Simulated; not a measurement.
# Cl_i in SrCl₂: formation energy and charge states

A Cl interstitial, placed in a void with 5 neighbours (Cl_i) in SrCl₂ (Fm3̄m), in a supercell of 54 atoms. The energies are PBEsol results of an electronic-structure code. Formation energies are given under Sr-rich conditions. The solid line is the lowest formation energy, dotted lines continue each charge state, and the slope is the charge.

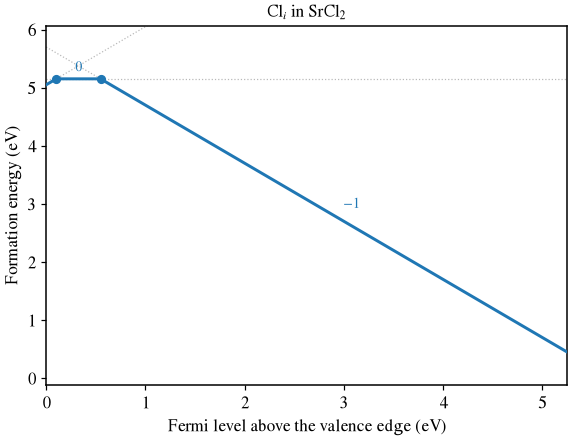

From the valence edge to the conduction edge the lowest charge state goes +1 → 0 → −1. The transition levels are ε(+1/0) = 0.10 eV and ε(0/−1) = 0.55 eV above the valence edge. ε(+1/0) lies so close to a band edge that a cell of 54 atoms can't tell it from a shallow level.

```
charge state  formation energy at the valence edge (eV)  at the conduction edge (eV)
          +1                                       5.05                        10.30
           0                                       5.15                         5.15
          −1                                       5.70                         0.45
```

Charge states from +1 to −1 were run. Only this site was run; in some charge states another one may be lower. Charged states carry corrections for the periodic images and the potential's zero, of up to 0.36 eV. PBEsol gives a gap of 5.25 eV, probably less than the measured one, and it can misplace deep levels by an eV or more. Compounds other than the host aren't considered in these limits.

Values given without a source come from calculations.

Measured cost of this study's runs, whether or not they are used above, all on 4 threads of Arm Neoverse V2, shared host:

| run | level | formula | atoms | charge | k-mesh | cutoff | runs | wall time |
| --- | --- | --- | --- | --- | --- | --- | --- | --- |
| relaxation of atoms | PBEsol | Sr18Cl37 | 55 | -1 | 1×1×1 | 420 eV | 1 | 88 s |
| relaxation of atoms | PBEsol, spin-polarised | Sr18Cl37 | 55 | 0 | 1×1×1 | 420 eV | 1 | 6.3 min |
| relaxation of atoms | PBEsol | Sr18Cl37 | 55 | +1 | 1×1×1 | 420 eV | 1 | 4.6 min |
| relaxation of atoms | PBEsol, spin-polarised | Sr18Cl37 | 55 | +1 | 1×1×1 | 420 eV | 1 | 3 min |
| relaxation of atoms | PBEsol | SrCl2 | 27 | 0 | 2×1×1 | 420 eV | 1 | 6.3 s |
| SCF and bands | PBEsol | SrCl2 | 3 | 0 | 7×7×7 | 420 eV | 2 | 1.2 s each |
| SCF, from a saved state | PBEsol | Sr18Cl37 | 55 | -1 | 2×2×2 | 420 eV | 1 | 1.7 min |
| SCF, from a saved state | PBEsol, spin-polarised | Sr18Cl37 | 55 | 0 | 2×2×2 | 420 eV | 3 | 4.2 to 5.6 min each |
| SCF and fields at the nuclei, from a saved state | PBEsol, spin-polarised | Sr18Cl37 | 55 | 0 | 2×2×2 | 420 eV | 1 | 3.6 min |
| SCF, from a saved state | PBEsol | Sr18Cl37 | 55 | +1 | 2×2×2 | 420 eV | 1 | 1.7 min |
| SCF and fields at the nuclei, from a saved state | PBEsol, spin-polarised | Sr18Cl37 | 55 | +1 | 2×2×2 | 420 eV | 1 | 3.8 min |
| SCF | PBEsol | SrCl2 | 27 | 0 | 4×2×2 | 420 eV | 1 | 14 s |
| place-levels (post-processing) | PBEsol | Sr18Cl37 | 55 | 0 | – | – | 1 | 0.4 s |

Each time is that of one step. Some steps read the files of earlier runs, which need not all be listed here.
